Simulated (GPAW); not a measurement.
# MgO (Periclase, Fm-3m): the Mg K absorption edge

Aim: the near-edge shape at the Mg K edge of MgO (Periclase, Fm-3m), and what the core hole does to it.

Calculated with GPAW 26.7.0; X-ray absorption from dipole matrix elements to empty bands, plane-wave PAW PBE.

The database entry behind the starting cell differs from later determinations by our own check (about 0.1 % long), so it need not match the best structure at ambient conditions.

## Step 1: The starting structure

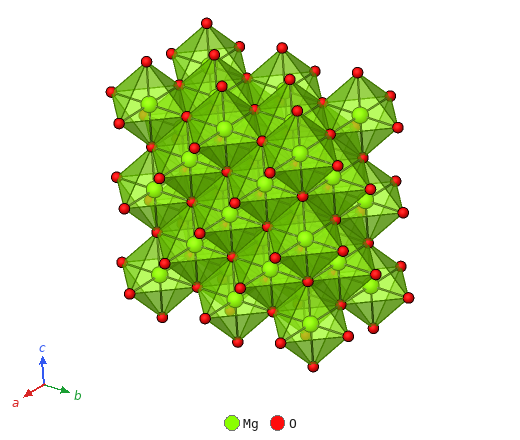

Start, viewed from a free direction; magnesium green, oxygen red. 1×2×2 cells are drawn. This picture shows the conventional cell, with its axes. Some periodic images of atoms are drawn too.

## Step 2: The field without a hole

The ground state comes first: it tells whether the system has a gap, which decides how the excited electron is treated.

Contents of scf.py:

```python
import numpy as np
from ase import Atoms
from gpaw import GPAW, PW, FermiDirac, Mixer, MixerDif, setup_paths
from gpaw.test import gen
setup_paths.insert(0, '.')
gen('Mg', name='nch1s', xcname='PBE', corehole=(1, 0, 0), write_xml=True)

atoms = Atoms('MgO',
    cell=[[0, 2.1085, 2.1085],
     [2.1085, 0, 2.1085],
     [2.1085, 2.1085, 0]],
    scaled_positions=[[0, 0, 0],
     [0.5, 0.5, 0.5]],
    pbc=True)
atoms.calc = calc = GPAW(legacy_gpaw=True, mode=PW(500), xc='PBE', setups={0: 'nch1s'},
    kpts={'size': (10, 10, 10), 'gamma': True}, occupations=FermiDirac(0.05),
    charge=0, mixer=Mixer(0.1, 5, 50), maxiter=150,
    convergence={'density': 0.0001}, txt='scf.txt')
energy = atoms.get_potential_energy() + calc.get_reference_energy()
ef = calc.get_fermi_level()
out = dict(energy=energy, fermi=ef, forces=atoms.get_forces().tolist())
print(f'all-electron energy {energy:.4f} eV, Fermi level {ef:.4f} eV')
ev = np.array([[calc.get_eigenvalues(k, s) for k in range(len(calc.get_ibz_k_points()))] for s in range(calc.get_number_of_spins())])
out['homo'], out['lumo'], out['counts'] = ev[ev < ef].max(), ev[ev > ef].min(), sorted(set((ev < ef).sum((0, 2)).tolist()))
import json
json.dump(out, open('out.json', 'w'))
```

Run with:

```
> OMP_NUM_THREADS=1 python scf.py
```

Numbers of over 12 decimals in the logs are rounded to 6 here.

Output:

```text
Input parameters:
  convergence: {density: 0.0001}
  kpts: {gamma: True,
         size: (10, 10, 10)}
  maxiter: 150
  mixer: {backend: pulay,
          beta: 0.1,
          method: separate,
          nmaxold: 5,
          weight: 50}
  mode: {ecut: 500.0,
         name: pw}
  occupations: {fixmagmom: False,
                name: fermi-dirac,
                width: 0.05}
  setups: {0: nch1s}
  xc: PBE

Initialize ...

[... PAW data sets ...]

Reference energy: -7490.497395  # eV

Spin-paired calculation

[... convergence settings ...]
Symmetries present (total): 48
  [... symmetry matrices ...]

1000 k-points: 10 x 10 x 10 Monkhorst-Pack grid + [1/20,1/20,1/20]
47 k-points in the irreducible part of the Brillouin zone
       k-points in crystal coordinates                weights
   0:     0.00000000    0.00000000    0.00000000          1/1000
   1:     0.10000000    0.10000000    0.00000000          6/1000
   2:     0.10000000    0.10000000    0.10000000          8/1000
   3:     0.20000000    0.10000000    0.10000000         12/1000
   4:     0.20000000    0.20000000    0.00000000          6/1000
   5:     0.20000000    0.20000000    0.10000000         24/1000
   6:     0.20000000    0.20000000    0.20000000          8/1000
   7:     0.30000000    0.20000000    0.10000000         24/1000
   8:     0.30000000    0.20000000    0.20000000         24/1000
   9:     0.30000000    0.30000000    0.00000000          6/1000
          ...
  46:     0.50000000    0.50000000    0.50000000          4/1000

Wave functions: Plane wave expansion
  Cutoff energy: 500.000 eV
  Number of coefficients (min, max): 468, 531
  Pulay-stress correction: 0.000000 eV/Ang^3 (de/decut=0.000000)
  Using FFTW library
  Wavefunction extrapolation:
    Improved wavefunction reuse through dual PAW basis

Occupation numbers: Fermi-Dirac:
  width: 0.0500  # eV

Eigensolver
   Davidson(niter=2)

Densities:
  Coarse grid: 16*16*16 grid
  Fine grid: 32*32*32 grid
  Total Charge: 0.000000

Density mixing:
  Method: separate
  Backend: pulay
  Linear mixing parameter: 0.1
  old densities: 5
  Width of damping distribution: 1.1
  Damping of long wavelength oscillations: 50

[... Hamiltonian set-up ...]
Number of atoms: 2
Number of atomic orbitals: 12
Number of bands in calculation: 12
Number of valence electrons: 16
Bands to converge: occupied

... initialized

Initializing position-dependent things.

Density initialized from atomic densities
Creating initial wave functions:
  12 bands from LCAO basis set

              O

       Mg

Atomic positions and initial magnetic moments

Positions:
   0 Mg     0.000000    0.000000    0.000000    ( 0.0000,  0.0000,  0.0000)
   1 O      2.108500    2.108500    2.108500    ( 0.0000,  0.0000,  0.0000)

Unit cell:
           periodic     x           y           z      points  spacing
  1. axis:    yes    0.000000    2.108500    2.108500    16     0.1522
  2. axis:    yes    2.108500    0.000000    2.108500    16     0.1522
  3. axis:    yes    2.108500    2.108500    0.000000    16     0.1522

  Lengths:   2.981869   2.981869   2.981869
  Angles:   60.000000  60.000000  60.000000

Effective grid spacing dv^(1/3) = 0.1660

iter:   1   -12.963047
iter:   2   -12.374554   -0.46  -1.03
iter:   3   -11.774034   -0.82  -1.13
iter:   4   -11.804471   -1.44  -1.43
iter:   5   -11.782158   -1.82  -1.78
iter:   6   -11.779030   -3.06  -2.46
iter:   7   -11.778675c  -4.29  -2.80
iter:   8   -11.778619c  -4.56  -3.12
iter:   9   -11.778558c  -4.63  -3.28
iter:  10   -11.778546c  -6.16  -3.65
iter:  11   -11.778546c  -7.48c -5.11c

Converged after 11 iterations.

Dipole moment: (-0.000000, -0.000000, -0.000000) |e|*Ang

Energy contributions relative to reference atoms: (reference = -7490.497395)

Kinetic:         +9.521918
Potential:       -7.231480
External:        +0.000000
XC:             -14.067173
Entropy (-ST):   -0.000000
Local:           -0.001811
SIC:             +0.000000
--------------------------
Free energy:    -11.778546
Extrapolated:   -11.778546

Showing only first 2 kpts
 Kpt  Band  Eigenvalues  Occupancy
  0     6      4.82511    2.00000
  0     7      4.82511    2.00000
  0     8      9.56786    0.00000
  0     9     20.68038    0.00000

  1     6      4.70602    2.00000
  1     7      4.70641    2.00000
  1     8     10.40036    0.00000
  1     9     19.06167    0.00000

Fermi level: 6.26047

Gap: 4.743 eV
Transition (v -> c):
  (s=0, k=0, n=7, [0.00, 0.00, 0.00]) -> (s=0, k=0, n=8, [0.00, 0.00, 0.00])
No difference between direct/indirect transitions

Forces in eV/Ang:
  0 Mg   -0.00000   -0.00000   -0.00000
  1 O     0.00000    0.00000   -0.00000
Scalar-relativistic atomic PBE calculation for Mg (Magnesium, Z=12)
Core hole in 1s state (1s occupation: 2.0)
450 radial gridpoints.
|------------------------------------------------|
|------------------------------------------------|
[... the atom generator's iteration count ...]

Energy contributions:
-------------------------
Kinetic:     +200.487942
XC:           -16.336817
Potential:   -384.421890
-------------------------
Total:       -200.270765

state      eigenvalue         ekin         rmax
-----------------------------------------------
1s^2.0 :   -46.286999    67.501710        0.085
2s^2.0 :    -2.934062     8.686765        0.547
2p^6.0 :    -1.712990     7.800233        0.479
3s^2.0 :    -0.172913     0.654798        2.555
3p^0.0 :    -0.048879     0.333529        3.474
-----------------------------------------------
(units: Bohr and Hartree)

Generating PAW setup
Kinetic energy of the core from tauc = 135.251255
Cutoffs:
rc(s)=2.060
rc(p)=2.050
rc(d)=1.960
rc(vbar)=2.000
rc(comp)=1.950
rc(nct)=2.060

Kinetic energy of the core states: 135.003419
Charge: 0.0
Core electrons: 2.0
Valence electrons: 10.0
Pseudo-core charge: 0.000000
Shape function alpha=2.630
Pseudo-electron charge 2.896597
state    eigenvalue         norm
--------------------------------
2s(2) :    -2.934062     0.142341
3s(2) :    -0.172913     1.007240
2p(6) :    -1.712990     0.099573
3p(0) :    -0.048879     0.994108
*d    :     0.000000
--------------------------------

Diagonalizing with gridspacing h=0.050

state   all-electron     PAW
-------------------------------
2s:      -2.934062    -2.934642
2p:      -1.712990    -1.713842
*d:                    0.031038
*f:                    0.066960
-------------------------------
all-electron energy -7502.2759 eV, Fermi level 6.2605 eV
```

Run time: 5.5 s. Hardware: 1 thread of Arm Neoverse V2, shared host; peak memory 0.14 GiB.

The mesh shows a gap of 4.74 eV, so the hole is first treated in a charged cell, without the excited electron.

## Step 3: Spectrum without a core hole, Mg atom 1

Without a hole the spectrum is the empty density of states of the right symmetry on the absorber, weighted by matrix elements. It needs only the small cell and serves as the baseline. The data set with a hole of occupation 0 only carries the core orbital.

The absorber has 6 O at 2.11 Å (octahedral, site symmetry m-3m).

Contents of xas.py:

```python
import numpy as np
from ase import Atoms
from gpaw import GPAW, PW, FermiDirac, Mixer, MixerDif, setup_paths
from gpaw.test import gen
setup_paths.insert(0, '.')
gen('Mg', name='nch1s', xcname='PBE', corehole=(1, 0, 0), write_xml=True)

atoms = Atoms('MgO',
    cell=[[0, 2.1085, 2.1085],
     [2.1085, 0, 2.1085],
     [2.1085, 2.1085, 0]],
    scaled_positions=[[0, 0, 0],
     [0.5, 0.5, 0.5]],
    pbc=True)
atoms.calc = calc = GPAW(legacy_gpaw=True, mode=PW(500), xc='PBE', setups={0: 'nch1s'},
    kpts={'size': (10, 10, 10), 'gamma': True}, occupations=FermiDirac(0.02),
    charge=0, mixer=Mixer(0.1, 5, 50), maxiter=150,
    convergence={'density': 0.0001}, txt='scf.txt')
energy = atoms.get_potential_energy() + calc.get_reference_energy()
ef = calc.get_fermi_level()
out = dict(energy=energy, fermi=ef, forces=atoms.get_forces().tolist())
print(f'all-electron energy {energy:.4f} eV, Fermi level {ef:.4f} eV')
ev = np.array([[calc.get_eigenvalues(k, s) for k in range(len(calc.get_ibz_k_points()))] for s in range(calc.get_number_of_spins())])
out['homo'], out['lumo'], out['counts'] = ev[ev < ef].max(), ev[ev > ef].min(), sorted(set((ev < ef).sum((0, 2)).tolist()))

from gpaw.xas import XAS
nb = int(calc.get_number_of_electrons() / 2) + 15
nscf = calc.fixed_density(kpts={'size': (9, 9, 9), 'gamma': True},
    convergence={'eigenstates': 1.0}, txt='nscf.txt')
nscf.diagonalize_full_hamiltonian(nbands=nb)
cell = atoms.cell.array
ops = [cell.T @ U.T @ np.linalg.inv(cell.T) for U in nscf.wfs.kd.symmetry.op_scc]
cut = (out['homo'] + out['lumo']) / 2  # filled below, empty above
E = np.arange(-25, 34, 0.1)
fwhm = np.interp(E, [4, 25], [0.9, 3.5])
Y, X, zero, highest = 0, 0, 1e9, 1e9
for spin in range(nscf.get_number_of_spins()):
    xas = XAS(nscf, mode='all', center=0, spin=spin)
    eps = xas.eps_kn
    d = xas.sigma_cmkn  # core-to-band dipole matrix elements, k weights included
    T = np.einsum('amkn,bmkn->abkn', d, d.conj()).real
    T = sum(np.einsum('ai,ijkn,bj->abkn', R, T, R) for R in ops) / len(ops)
    zero, highest = min(zero, eps[eps > cut].min()), min(highest, eps[:, -1].min())
    lines = [(eps, T)] if spin == 0 else lines + [(eps, T)]
for eps, T in lines:
    f = np.einsum('aakn->akn', T).reshape(3, -1)
    x = eps.ravel() - zero
    w = np.interp(x, E, fwhm) / 2.35482
    g = np.exp(-0.5 * ((E[:, None] - x) / w) ** 2) / (w * (2 * np.pi) ** 0.5)
    Y = Y + (f * (x >= 0)) @ g.T
    X = X + (f * (x < 0)) @ g.T
out.update(E=E.round(2).tolist(), xas=Y.tolist(), xes=X.tolist(), zero=zero, valid=highest - zero, nk=len(eps), nb=nb)
for i in range(0, len(E), 10):
    print(f'{E[i]:7.2f}', *(f'{v:10.3e}' for v in Y[:, i]))
import json
json.dump(out, open('out.json', 'w'))
```

Run with:

```
> OMP_NUM_THREADS=1 python xas.py
```

Output:

```text
Input parameters:
  convergence: {density: 0.0001}
  kpts: {gamma: True,
         size: (10, 10, 10)}
  maxiter: 150
  mixer: {backend: pulay,
          beta: 0.1,
          method: separate,
          nmaxold: 5,
          weight: 50}
  mode: {ecut: 500.0,
         name: pw}
  occupations: {fixmagmom: False,
                name: fermi-dirac,
                width: 0.02}
  setups: {0: nch1s}
  xc: PBE

Initialize ...

[...]
3p(0) :    -0.048879     0.994108
*d    :     0.000000
--------------------------------

Diagonalizing with gridspacing h=0.050

state   all-electron     PAW
-------------------------------
2s:      -2.934062    -2.934642
2p:      -1.712990    -1.713842
*d:                    0.031038
*f:                    0.066960
-------------------------------
all-electron energy -7502.2759 eV, Fermi level 5.4854 eV
[...]
32.00  3.368e-06  3.368e-06  3.368e-06
  33.00  3.473e-06  3.473e-06  3.473e-06
[key lines of the parts left out:]
Converged after 11 iterations.
Dipole moment: (-0.000000, -0.000000, -0.000000) |e|*Ang
Free energy:    -11.778546
Fermi level: 5.48541
```

The job ended after 17 s (1 thread; peak memory 0.18 GiB).

The Mg K spectrum, Mg atom 1, no core hole (energy from the lowest empty level; intensity scaled to a mean of 1 over the first 20 eV):

| E (eV) | intensity |
| --- | --- |
| -2.0 | 0.00 |
| -0.5 | 0.00 |
| 1.0 | 0.01 |
| 2.5 | 0.12 |
| 4.0 | 0.64 |
| 5.5 | 0.65 |
| 7.0 | 0.51 |
| 8.5 | 0.91 |
| 10.0 | 0.97 |
| 11.5 | 2.40 |
| 13.0 | 2.98 |
| 14.5 | 1.55 |
| 16.0 | 0.82 |
| 17.5 | 0.69 |
| 19.0 | 0.82 |
| 20.5 | 1.04 |
| 22.0 | 1.17 |
| 23.5 | 1.19 |
| 25.0 | 1.02 |
| 26.5 | 0.70 |
| 28.0 | 0.54 |
| 29.5 | 0.47 |
| 31.0 | 0.38 |

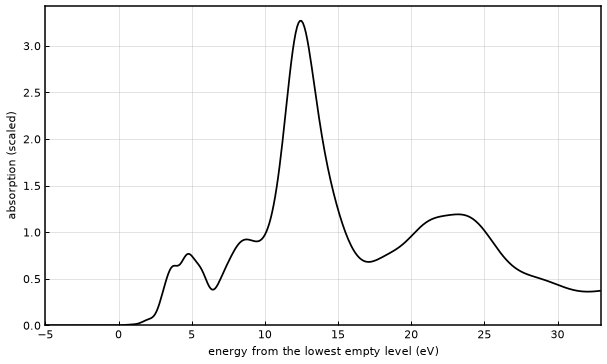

The Mg K edge, Mg atom 1, no core hole: main maxima at 4.8, 12.4 and 23.2 eV.

Main maxima below 24 eV (height): 4.8 eV (0.77), 12.4 eV (3.27) and 23.2 eV (1.19). A K edge sees empty p states on the absorber.

The same matrix elements for filled bands give the Mg K emission of Mg atom 1 (ground-state approximation; energy from the lowest empty level, largest value 1):

| E (eV) | emission |
| --- | --- |
| -24.0 | 0.00 |
| -22.5 | 0.00 |
| -21.0 | 0.47 |
| -19.5 | 0.01 |
| -18.0 | 0.00 |
| -16.5 | 0.00 |
| -15.0 | 0.00 |
| -13.5 | 0.00 |
| -12.0 | 0.00 |
| -10.5 | 0.00 |
| -9.0 | 0.29 |
| -7.5 | 0.56 |
| -6.0 | 1.00 |
| -4.5 | 0.07 |
| -3.0 | 0.00 |
| -1.5 | 0.00 |
| 0.0 | 0.00 |
| 1.5 | 0.00 |
| 3.0 | 0.00 |

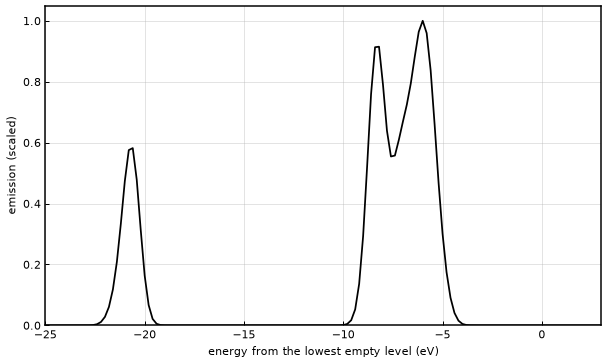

X-ray emission from the filled bands.

Emission maxima: -20.6 eV (0.58), -8.2 eV (0.91) and -6.0 eV (1.00).

## Step 4: Supercell without a hole, the energy reference

The photon energy needs a difference of total energies, so the cell and mesh of the coming hole run are first run without a hole.

scf.py, as its differences from that of step 2:

```diff
@@ -7,11 +7,25 @@
 
-atoms = Atoms('MgO',
-    cell=[[0, 2.1085, 2.1085],
-     [2.1085, 0, 2.1085],
-     [2.1085, 2.1085, 0]],
+atoms = Atoms('Mg8O8',
+    cell=[[0, 4.217, 4.217],
+     [4.217, 0, 4.217],
+     [4.217, 4.217, 0]],
     scaled_positions=[[0, 0, 0],
-     [0.5, 0.5, 0.5]],
+     [0, 0, 0.5],
+     [0, 0.5, 0],
+     [0.5, 0, 0],
+     [0, 0.5, 0.5],
+     [0.5, 0, 0.5],
+     [0.5, 0.5, 0],
+     [0.5, 0.5, 0.5],
+     [0.25, 0.25, 0.25],
+     [0.25, 0.25, 0.75],
+     [0.25, 0.75, 0.25],
+     [0.75, 0.25, 0.25],
+     [0.25, 0.75, 0.75],
+     [0.75, 0.25, 0.75],
+     [0.75, 0.75, 0.25],
+     [0.75, 0.75, 0.75]],
     pbc=True)
 atoms.calc = calc = GPAW(legacy_gpaw=True, mode=PW(500), xc='PBE', setups={0: 'nch1s'},
-    kpts={'size': (10, 10, 10), 'gamma': True}, occupations=FermiDirac(0.05),
+    kpts={'size': (4, 4, 4), 'gamma': True}, occupations=FermiDirac(0.02),
     charge=0, mixer=Mixer(0.1, 5, 50), maxiter=150,
```

Run with:

```
> OMP_NUM_THREADS=1 python scf.py
```

Output:

```text
Input parameters:
  convergence: {density: 0.0001}
  kpts: {gamma: True,
         size: (4, 4, 4)}
  maxiter: 150
  mixer: {backend: pulay,
          beta: 0.1,
          method: separate,
          nmaxold: 5,
          weight: 50}
  mode: {ecut: 500.0,
         name: pw}
  occupations: {fixmagmom: False,
                name: fermi-dirac,
                width: 0.02}
  setups: {0: nch1s}
  xc: PBE

Initialize ...

[...]
2s(2) :    -2.934062     0.142341
3s(2) :    -0.172913     1.007240
2p(6) :    -1.712990     0.099573
3p(0) :    -0.048879     0.994108
*d    :     0.000000
--------------------------------

Diagonalizing with gridspacing h=0.050

state   all-electron     PAW
-------------------------------
2s:      -2.934062    -2.934642
2p:      -1.712990    -1.713842
*d:                    0.031038
*f:                    0.066960
-------------------------------
all-electron energy -60018.2420 eV, Fermi level 5.9967 eV
[key lines of the parts left out:]
Converged after 15 iterations.
Dipole moment: (0.000000, 0.000000, -0.000000) |e|*Ang
Free energy:    -94.264314
Fermi level: 5.99668
```

Elapsed: 68 s, on 1 thread; peak memory 0.32 GiB.

Reference energy: -60018.242 eV with the cores included.

(Continued in part 2 of 2.)

[Banner, clock and machine lines of the logs are left out without a mark of their own.]

[Logs are printed without paths, hosts, clocks, repeated set-up lines and the standing remarks that a program may print on its own settings, such as how far it seeks lower states.]

[Hosts, paths, dates, database ids (printed as entryN), source tags and the programs' standing remarks are cut or masked in the printed files.]

[Lists of maxima count a maximum above −3 eV only where it reaches 4 % of the highest in the window and stands out from its surroundings by 2 % of it (1.5 % where it reaches 55 %); shoulders and weaker maxima are passed over, and of the rest the first, up to two pre-edge ones and the few strongest are named.]
